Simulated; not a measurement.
Single-point calculation, with input and output: Hf$_{31}$BN$_{16}$ (charge −1) (part 1 of 2)

- system: Hf$_{31}$BN$_{16}$ (defect cell, 48 atoms in the cell, total charge −1)
- method: DFT PBE, scalar-relativistic, plane waves, PAW, spin-polarised

The structure derives from a Materials Project entry.

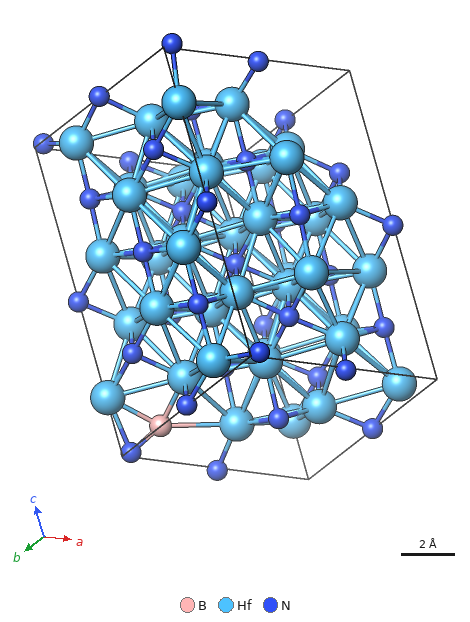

*The input geometry (ball-and-stick view of the cell of the calculation, seen at an oblique angle). An atom can appear more than once, as a periodic image.*

Input file:
```yaml
crystal:
  lattice:
    - [5.313124, 5.313124, -3.242098]
    - [-5.313124, 5.313124, 3.242098]
    - [5.313124, -5.313124, 9.726295]
  atoms:
    - { symbol: B, position: [0.1951157123, -0.073442029, 0.089079715], spin: 0.2 }
    - { symbol: Hf, position: [0.3025468825, 0.3221521715, 0.3322791695] }
    - { symbol: Hf, position: [0.7915022129, 0.5611570807, 0.0779408696] }
    - { symbol: Hf, position: [0.2989454565, 0.566761297, 0.5780020367] }
    - { symbol: Hf, position: [0.306912696, 0.8159581911, 0.8265466872] }
    - { symbol: Hf, position: [0.7917747972, 0.8185072155, 0.3267908198] }
    - { symbol: Hf, position: [0.7968159126, 0.066020538, 0.5779404899] }
    - { symbol: Hf, position: [0.7977501341, 0.3065913079, 0.8297763073] }
    - { symbol: Hf, position: [0.1994528133, 0.6900145979, 0.1693653588] }
    - { symbol: Hf, position: [0.2012896663, 0.9385964793, 0.4225516193] }
    - { symbol: Hf, position: [0.2057971403, 0.1884903416, 0.6722453396] }
    - { symbol: Hf, position: [0.6999083945, 0.187991658, 0.1697943241] }
    - { symbol: Hf, position: [0.7097669562, 0.4451125898, 0.4255092901] }
    - { symbol: Hf, position: [0.2017348469, 0.440512001, 0.9181268228] }
    - { symbol: Hf, position: [0.7099341625, 0.6942867892, 0.6724008045] }
    - { symbol: Hf, position: [0.721437846, 0.9410218023, 0.9237399484] }
    - { symbol: Hf, position: [0.0282646091, 0.2808495105, 0.0783286176] }
    - { symbol: Hf, position: [0.0155409482, 0.5322672281, 0.3282877826] }
    - { symbol: Hf, position: [0.5048421594, 0.7906248884, 0.0740393142] }
    - { symbol: Hf, position: [0.0183409815, 0.7855423069, 0.5794922839] }
    - { symbol: Hf, position: [0.0323321858, 0.0396688725, 0.8361504964] }
    - { symbol: Hf, position: [0.502559446, 0.0401260758, 0.3207246614] }
    - { symbol: Hf, position: [0.5176110942, 0.2850673027, 0.5775574393] }
    - { symbol: Hf, position: [0.5191947764, 0.534013773, 0.8282022138] }
    - { symbol: Hf, position: [-0.0189184248, 0.9677893596, 0.1772175333] }
    - { symbol: Hf, position: [-0.0122540385, 0.2203346018, 0.4218484242] }
    - { symbol: Hf, position: [0.4820479475, 0.4700682942, 0.1708462255] }
    - { symbol: Hf, position: [-0.0126506635, 0.4702283872, 0.6722681736] }
    - { symbol: Hf, position: [-0.0191913538, 0.7069304534, 0.9174003061] }
    - { symbol: Hf, position: [0.4842594116, 0.7248569274, 0.4209563314] }
    - { symbol: Hf, position: [0.485426956, 0.9691714892, 0.6692070896] }
    - { symbol: Hf, position: [0.4828768342, 0.2193744189, 0.9226187312] }
    - { symbol: "N", position: [0.0542822446, 0.002352692, 0.0164921102], spin: 0.2 }
    - { symbol: "N", position: [0.0060068626, 0.251259095, 0.2498599706] }
    - { symbol: "N", position: [0.4970114826, 0.5065343693, -0.0012404764] }
    - { symbol: "N", position: [0.0039028154, 0.5040610125, 0.5006114308] }
    - { symbol: "N", position: [0.0105293919, 0.7552282122, 0.7540558871] }
    - { symbol: "N", position: [0.4945305628, 0.7545416499, 0.2466290216] }
    - { symbol: "N", position: [0.4988389117, 0.0055385095, 0.4967122018] }
    - { symbol: "N", position: [0.502018991, 0.2516624234, 0.7506776906] }
    - { symbol: "N", position: [-0.0032990254, 0.4958539924, 0.0010182366] }
    - { symbol: "N", position: [-0.0048895446, 0.7475251642, 0.2497844] }
    - { symbol: "N", position: [-0.0009382919, 0.0028294393, 0.4998858645] }
    - { symbol: "N", position: [0.5092615928, 0.0046456306, -0.0060768111], spin: 0.2 }
    - { symbol: "N", position: [0.5034812536, 0.2643055075, 0.2511560909], spin: 0.2 }
    - { symbol: "N", position: [-9.66463e-05, 0.2486073565, 0.7491469122] }
    - { symbol: "N", position: [0.5040127614, 0.5064616773, 0.5012208851] }
    - { symbol: "N", position: [0.5073790291, 0.7548769443, 0.7513635882] }
magnetization:
  spin_polarized: true
total_charge: -1
basis:
  ecutwfc: 420
  fft_grid_basis: typed
kpoints:
  mp_grid: { grid: [2, 2, 2] }
hamiltonian:
  xc: pbe
  pseudopotentials: { kind: paw }
scf:
  occupations: { method: gaussian, width: 0.05 }
output:
  forces: true
  stress: false
  eigenvalues: true
  bader: true
  write_density: true
  volumetric_format: npy
  populations: true
```

Launched with:
```bash
dft run input.yaml --threads 8 --pin off --max-ram 16384MiB --backend cpu --events-out ev --progress --plain --runs-dir out
```

The program's output:
```
Engine: dft, x86_64-unknown-linux-gnu
Pseudopotentials: kind: paw
Pseudopotential: B, paw, valence charge 3, recommended cutoff 420 eV (normal), B.paw
Pseudopotential: Hf, paw, valence charge 26, recommended cutoff 420 eV (normal), Hf.paw
Pseudopotential: N, paw, valence charge 5, recommended cutoff 420 eV (normal), N.paw
Functional definition: PBE
  parameter kappa = 0.804
  parameter beta = 0.06672455060314922
  exchange = pbe_x(kappa = kappa, mu = beta*pi^2/3)
  correlation = pbe_c(beta = beta)
Crystal: 48 atoms, lattice volume = 732.177 Å³
Basis set: ecut = 420 eV, 14327 PW (Γ), exchange–correlation on 120×120×180 points (8 copies of the dense FFT grid, shifted against one another)
Bands: 535, of which v1, the nominal top of the filled ones, is band 445 counted from 1 (444 counted from 0)
Symmetry: 1 space group operations
Space group: P1 (ITA 1), of the structure as read, at distance tolerance 9.0e-5 Å
Magnetic group: BNS 1.1 (UNI 1), of the structure as read, at distance tolerance 9.0e-5 Å
k-points: 8
Non-local potential: B, projectors of the file, l = 0: 2, l = 1: 2, l = 2: 1
Non-local potential: Hf, projectors of the file, l = 0: 3, l = 1: 2, l = 2: 2, l = 3: 3
Non-local potential: N, projectors of the file, l = 0: 2, l = 1: 2, l = 2: 1
PAW form: soft (Blöchl's): semilocal exchange-correlation on the pseudo side does not see the compensation charge
PAW one-centre angular grid: B, 110 points (default); XC on 64 Gauss nodes
PAW one-centre angular grid: Hf, 590 points (default); XC on 64 Gauss nodes
PAW one-centre angular grid: N, 110 points (default); XC on 64 Gauss nodes
Initial density: superposition of atomic densities (chi_scale 0.1, normalization cell, long waves kept (reshape's long-wave potential 0.25 eV rms))
Starting moments: Σ|m| = 0.8 μB on 4 of 48 sites
Initial wavefunctions: pseudopotential atomic-orbital guess
Functional: x = pbe(κ = 0.804, μ = 0.2195149727645171), c = pbe(β = 0.06672455060314922)
SCF iter   1: F=—  HF=-493693.952455 eV  |F-HF|=—  |Δ(HF+E_count)|=         —  Δρ=2.80e-2 (↑2.80e-2 ↓2.52e-2)  dr2=5.50e1  dr2_m=5.79e-2  M=0.066 μB ∫|m|=0.118 μB  β_m=0.30  ethr=3.10e-3  ⟨swp⟩=3.9  Hψ=23930  notcnv=0  defer=375
Mixer restart at iter 1: flushing history
preconditioner: auto → Kerker (q_TF=auto, 2.819 Å⁻¹)  [metal: Δε(μ)=0.016 eV  Ē_g=17.283 eV  σ=0.050 eV  W_gap=0.18  n_scr=284 (ndim 8)  ℏωp=39.5 eV  f_vac=0.002  D(μ)=23.50/eV (n_scr^D=172)]
spin=Collinear: Kerker preconditioning applied to the charge; magnetization (m = ρ↑ − ρ↓) channel mixes plain (no charge-response kernel on spin).
SCF iter   2: F=—  HF=-493692.031494 eV  |F-HF|=—  |Δ(HF+E_count)|=    1.92e0  Δρ=1.94e-2 (↑1.94e-2 ↓1.79e-2)  dr2=3.12e1  dr2_m=3.13e-2  M=0.044 μB ∫|m|=0.090 μB  β_m=0.65  ethr=3.10e-3  ⟨swp⟩=1.4  Hψ=9865  notcnv=0  defer=984
SCF iter   3: F=—  HF=-493694.811701 eV  |F-HF|=—  |Δ(HF+E_count)|=    2.78e0  Δρ=6.14e-3 (↑5.92e-3 ↓6.14e-3)  dr2=2.39e0  dr2_m=2.12e-4  M=0.004 μB ∫|m|=0.021 μB  β_m=0.75  ethr=3.10e-3  ⟨swp⟩=2.0  Hψ=11015  notcnv=0  defer=1325
SCF iter   4: F=—  HF=-493695.110452 eV  |F-HF|=—  |Δ(HF+E_count)|=   2.99e-1  Δρ=3.63e-3 (↑3.62e-3 ↓3.63e-3)  dr2=4.70e-1  dr2_m=1.18e-5  M=0.001 μB ∫|m|=0.006 μB  β_m=0.64  ethr=2.69e-4  ⟨swp⟩=2.4  Hψ=17121  notcnv=0  defer=1312
SCF iter   5: F=—  HF=-493694.818086 eV  |F-HF|=—  |Δ(HF+E_count)|=   2.92e-1  Δρ=1.85e-3 (↑1.81e-3 ↓1.85e-3)  dr2=1.52e-1  dr2_m=1.73e-5  M=0.000 μB ∫|m|=0.004 μB  β_m=0.82  ethr=5.28e-5  ⟨swp⟩=2.0  Hψ=15808  notcnv=0  defer=1312
SCF iter   6: F=—  HF=-493694.868417 eV  |F-HF|=—  |Δ(HF+E_count)|=   5.03e-2  Δρ=6.62e-4 (↑6.62e-4 ↓6.62e-4)  dr2=4.77e-2  dr2_m=3.18e-6  M=-0.000 μB ∫|m|=0.002 μB  β_m=0.85  ethr=1.70e-5  ⟨swp⟩=2.0  Hψ=13770  notcnv=0  defer=1312
SCF iter   7: F=—  HF=-493694.863913 eV  |F-HF|=—  |Δ(HF+E_count)|=   4.50e-3  Δρ=4.37e-4 (↑4.28e-4 ↓4.37e-4)  dr2=1.86e-2  dr2_m=1.29e-6  M=-0.000 μB ∫|m|=0.002 μB  β_m=0.93  ethr=5.36e-6  ⟨swp⟩=2.0  Hψ=13698  notcnv=0  defer=1312
SCF iter   8: F=—  HF=-493694.863857 eV  |F-HF|=—  |Δ(HF+E_count)|=   5.67e-5  Δρ=2.65e-4 (↑2.59e-4 ↓2.65e-4)  dr2=3.67e-3  dr2_m=3.17e-7  M=-0.000 μB ∫|m|=0.001 μB  β_m=0.81  ethr=2.09e-6  ⟨swp⟩=2.0  Hψ=13403  notcnv=0  defer=1312
SCF iter   9: F=—  HF=-493694.863443 eV  |F-HF|=—  |Δ(HF+E_count)|=   4.14e-4  Δρ=1.29e-4 (↑1.29e-4 ↓1.28e-4)  dr2=6.97e-4  dr2_m=1.99e-8  M=0.000 μB ∫|m|=0.000 μB  β_m=0.70  ethr=4.13e-7  ⟨swp⟩=2.1  Hψ=15904  notcnv=0  defer=1309
SCF iter  10: F=—  HF=-493694.863174 eV  |F-HF|=—  |Δ(HF+E_count)|=   2.68e-4  Δρ=7.26e-5 (↑7.26e-5 ↓7.26e-5)  dr2=3.33e-4  dr2_m=7.65e-9  M=0.000 μB ∫|m|=0.000 μB  β_m=0.85  ethr=7.84e-8  ⟨swp⟩=2.1  Hψ=16370  notcnv=0  defer=1306
SCF iter  11: F=—  HF=-493694.863229 eV  |F-HF|=—  |Δ(HF+E_count)|=   5.43e-5  Δρ=3.03e-5 (↑3.03e-5 ↓3.03e-5)  dr2=6.11e-5  dr2_m=1.92e-10  M=-0.000 μB ∫|m|=0.000 μB  β_m=0.92  ethr=3.74e-8  ⟨swp⟩=2.0  Hψ=15684  notcnv=0  defer=1306
SCF iter  12: F=—  HF=-493694.863213 eV  |F-HF|=—  |Δ(HF+E_count)|=   1.59e-5  Δρ=1.30e-5 (↑1.30e-5 ↓1.29e-5)  dr2=9.52e-6  dr2_m=8.58e-11  M=-0.000 μB ∫|m|=0.000 μB  β_m=0.95  ethr=6.86e-9  ⟨swp⟩=2.0  Hψ=13864  notcnv=0  defer=1306
SCF iter  13: F=—  HF=-493694.863215 eV  |F-HF|=—  |Δ(HF+E_count)|=   2.17e-6  Δρ=8.35e-6 (↑8.35e-6 ↓8.30e-6)  dr2=3.21e-6  dr2_m=5.51e-11  M=-0.000 μB ∫|m|=0.000 μB  β_m=0.75  ethr=1.07e-9  ⟨swp⟩=2.0  Hψ=15656  notcnv=0  defer=1306
SCF iter  14: F=—  HF=-493694.863212 eV  |F-HF|=—  |Δ(HF+E_count)|=   2.76e-6  Δρ=2.92e-6 (↑2.92e-6 ↓2.91e-6)  dr2=4.08e-7  dr2_m=3.40e-11  M=0.000 μB ∫|m|=0.000 μB  β_m=0.87  ethr=3.60e-10  ⟨swp⟩=2.2  Hψ=15690  notcnv=0  defer=1306
SCF iter  15: F=—  HF=-493694.863212 eV  |F-HF|=—  |Δ(HF+E_count)|=   1.17e-7  Δρ=1.08e-6 (↑1.08e-6 ↓1.07e-6)  dr2=4.39e-8  dr2_m=1.20e-12  M=0.000 μB ∫|m|=0.000 μB  β_m=0.93  ethr=4.58e-11  ⟨swp⟩=2.0  Hψ=15686  notcnv=0  defer=1306
SCF iter  16: F=-493694.863212 eV  HF=-493694.863212 eV  |F-HF|=3.14e-8  |Δ(HF+E_count)|=   1.53e-8  Δρ=6.12e-7 (↑6.11e-7 ↓6.12e-7)  dr2=1.66e-8  dr2_m=1.59e-13  M=0.000 μB ∫|m|=0.000 μB  ethr=4.93e-12  ⟨swp⟩=9.4  Hψ=41791  notcnv=0
SCF 1 converged in 16 iterations: F = -493694.863212 eV  dr2 = 1.66e-8
  greatest PAW one-centre occupation: 0.998 electrons in one spin orbital (limit 2), on the Hf atom at site 11 (counted from 0), in its partial waves of l = 0
```

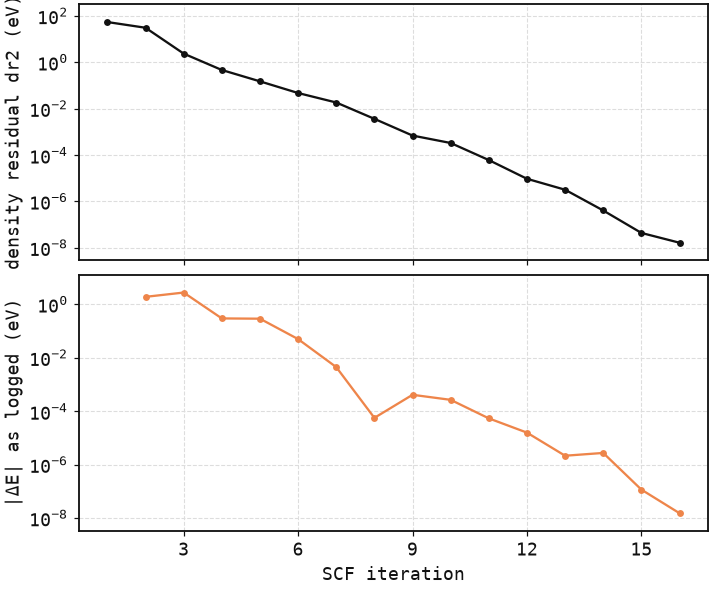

*Convergence of the self-consistent field: density residual dr2 and size of the energy change against the SCF iteration.*

The residual falls at every step.

```
WARN: the starting moments were not kept: the SCF closed with an absolute magnetisation of 2.4e-6 μB, where they sum to 0.8 μB in size (4 sites). That is at most 0.1 of that sum. Measured as dr2_m measures the in/out step, that magnetisation stands 9.8e-14 eV from none, at or under the dr2_threshold of 1.0e-7 eV: it is no larger than a step whose dr2_m would equal this threshold. The system may hold no moment; this SCF shows only that its start led to no more than that. To try another start: raise the starting moments (crystal.atoms[].spin, magnetization.per_species, magnetization.initial_magnetization, or on a non-collinear deck that types none of these the spinor_matrix: blocks that start its atoms; where the total moment is fixed, keep their sum and leave initial_magnetization as it is; typed ones take the place of any that the run laid by itself, positive ones on a crystal's lanthanoids without a Hubbard term where scf.initial_density.shell_occupations: [] is typed) or, if the notice of its spin-set hold's release reads "site moments contracting" or "site moments show no strong build", lengthen the hold (scf.mixing.spin_hold: { on: { confirm: 4 } }). Each may lead to a state that holds a moment. A second SCF, from the converged charge density, with the starting moments and any scf.initial_density.shell_occupations laid on it anew, would have followed, and was not run: the deck does not ask for one (magnetization.retry_lost_moments is false, the default). To let it run, set magnetization.retry_lost_moments: true and run the deck again, where that key's refused combinations let it; where memory then withholds it, that run's warning says so.
some or all of what a close reads of its open shells is tried by no SCF: some or all of their fillings by name were not asked, since the model of its bands would take too long in so large a cell. Whether a lower state lies along it is not known (a run that goes on reads the state that it goes on from)
SCF converged after 16 iterations
Magnetization: 0.0000 μB (445.0000 up, 445.0000 down)
Absolute magnetization: 0.0000 μB (∫|ρ↑−ρ↓|, with the PAW one-centre terms)
Spin contamination: 0.0000 ħ² per cell (⟨S²⟩ above its minimum at these occupations)
Per-site moments (μB) at R_I (Å): [(8.654219580585856e-8, 0.6340814363769203), (-2.22704727377239e-8, 0.9061143771945656), (-7.93105197046576e-9, 0.9159419555816), (1.7349549793602436e-9, 0.9156117667400503), (-9.72295333640472e-9, 0.9012947444832857), (5.6366816561310186e-9, 0.9227196649176846), (-3.565646438986843e-9, 0.912351261744106), (1.3061446886811472e-8, 0.915290781432062), (-2.8473417030099448e-8, 0.9154408060819432), (-1.464889386513567e-11, 0.9159269633131153), (6.239277484753742e-9, 0.9193562763719547), (1.2086275722878032e-9, 0.913187507924703), (-5.162589986514378e-10, 0.913137786350894), (-4.005325031282774e-9, 0.9155326830220691), (1.3626462747651586e-9, 0.9190169249751551), (-4.953421362380549e-9, 0.9251780916127083), (-1.2672743545049616e-8, 0.911500914848814), (-9.57001410386449e-9, 0.9127068650945172), (-3.353713675389038e-8, 0.9127011397406833), (5.972859933161123e-9, 0.9220002399432464), (-2.746026467594956e-8, 0.9231310999716027), (-3.3207018318949317e-8, 0.9106786418951109), (-7.318062791183582e-9, 0.91414383481766), (1.5054428438219173e-9, 0.9165719564972656), (9.777390035040925e-9, 0.908936034471443), (7.615946482634711e-9, 0.9167270268380339), (1.4459351559946712e-8, 0.8893514191348036), (1.8385490476266192e-9, 0.9226612191765954), (4.437684295350609e-9, 0.914515568896532), (1.54013343553467e-8, 0.9169683752695146), (8.354890176600717e-9, 0.9214613691871787), (1.0569966412322067e-8, 0.8910610915314182), (3.487266382184462e-8, 0.6340814363769203), (7.503818829553496e-9, 0.9159788864151752), (5.054990783009435e-9, 0.9159419555816), (-3.806502123358638e-9, 0.913137786350894), (4.428861423599978e-9, 0.914515568896532), (1.2189005428736912e-8, 0.9154408060819432), (5.79588506279408e-10, 0.91414383481766), (2.7808997458654425e-9, 0.9193562763719547), (5.069466067082427e-9, 0.911500914848814), (1.4811857809931885e-10, 0.908936034471443), (-4.286824623663867e-9, 0.9159269633131153), (8.93071488152393e-8, 0.8910610915314182), (9.512617116255862e-8, 0.8893514191348036), (-7.594485751707677e-10, 0.912351261744106), (2.006454318167757e-9, 0.9061143771945656), (1.0252499287425739e-9, 0.9012947444832857)]
Free energy (F): -493694.863212 eV
Harris-Foulkes:  -493694.863212 eV  (|F-HF|=3.14e-8)
Internal energy: -493694.841665 eV  (E = F + TS)
E sigma→0 (E₀):  -493694.852438 eV
Entropy (-TS):   -0.021548 eV (-0.449 meV/atom)
Fermi energy:    20.520957 eV
--- Per-component energies (eV) ---
  E_band       = 2654.635447
  E_kinetic    = 15331.490352
  E_local      = -159376.674559  (includes V_loc(G=0)·N_el)
  E_nonlocal   = -37825.646430
  E_hartree    = 75144.598564
  E_xc         = -10325.854720
  E_vxc        = -9556.892680  (∫ρ·V_xc dr)
  E_paw        = -216875.194537  (= ΣΔE_a)
  E_vpaw       = 43793.130984  (= ΣTr[D̂ρ^β])
  E_aug_tail   = 0.001506  (compensation charges beyond the density's cutoff)
  E_ewald      = -159767.561840
  E_smearing   = -0.021548  (= −TS)
  E_closure    = 0.000000  (closes the sum)
  E_deformation_potential = -28.393195  (in the stress; not in F)
  Σ components = -493694.863212   (vs F -493694.863212, Δ=0.00e0)
```

Run time: the run behind this (48 atoms in its input) took 2.4 min on 8 threads of Intel Xeon 6975P-C (Granite Rapids), with a peak memory of 11 GiB. The host was shared, and the program was a development build.
